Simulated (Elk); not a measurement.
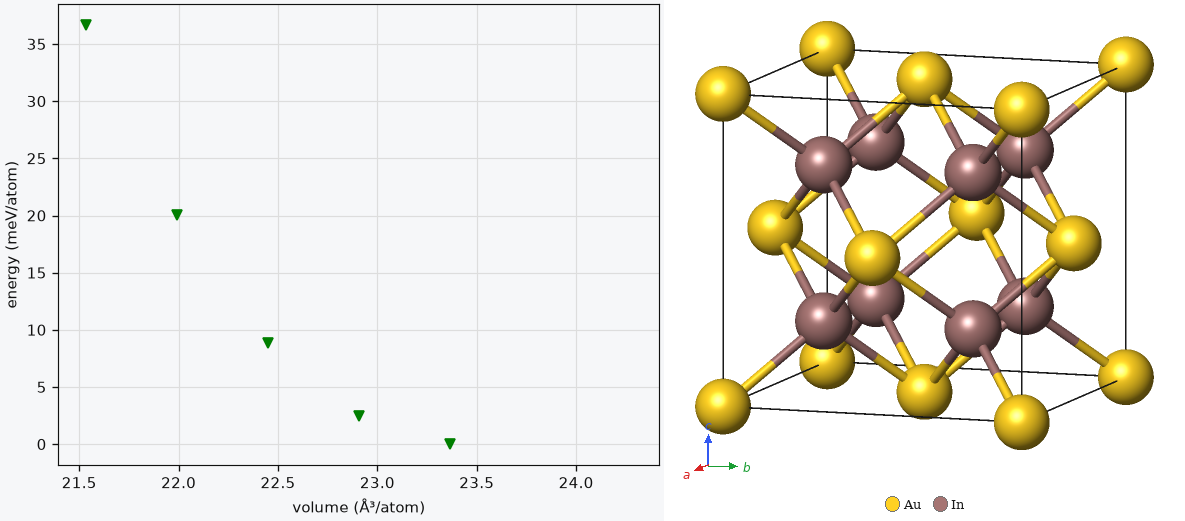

The figure shows the energy against volume for In₂Au, space group Fm-3m (No. 225). The conventional cell is drawn beside the plot.

Cell as given: a = 4.598 Å, b = 4.598 Å, c = 4.598 Å, α = 60.00°, β = 60.00°, γ = 60.00°; 3 atoms.

Calculation (Elk 11.2.3 (patched build)): all-electron LAPW DFT, no spin polarisation; energies at scaled volumes of the given cell, shape and fractions fixed, counted from the fit's minimum, third-order Birch-Murnaghan fit. Level: PBEsol.

- k mesh: 7×7×7
- occupations: Fermi–Dirac
- smearing width: 0.05 eV
- potentials: APW+lo converged
- program settings: rgkmax 10

The points at volume 23.82 Å³/atom and 24.28 Å³/atom are left out of the plot. What values does the calculation give there?

```tsv
volume (Å³/atom)	energy (meV/atom)
23.82	1.15
24.28	5.39
```

Limits of the calculation: spin-orbit coupling left out, heavy elements.

Time and hardware: the PBEsol equation of state behind this (3 atoms in its input) took 4.4 min on 8 threads of Intel Xeon Platinum 8259CL (Skylake/Cascade Lake). The command was `OMP_NUM_THREADS=8 elk`. The host was shared with other jobs, which can slow a run.
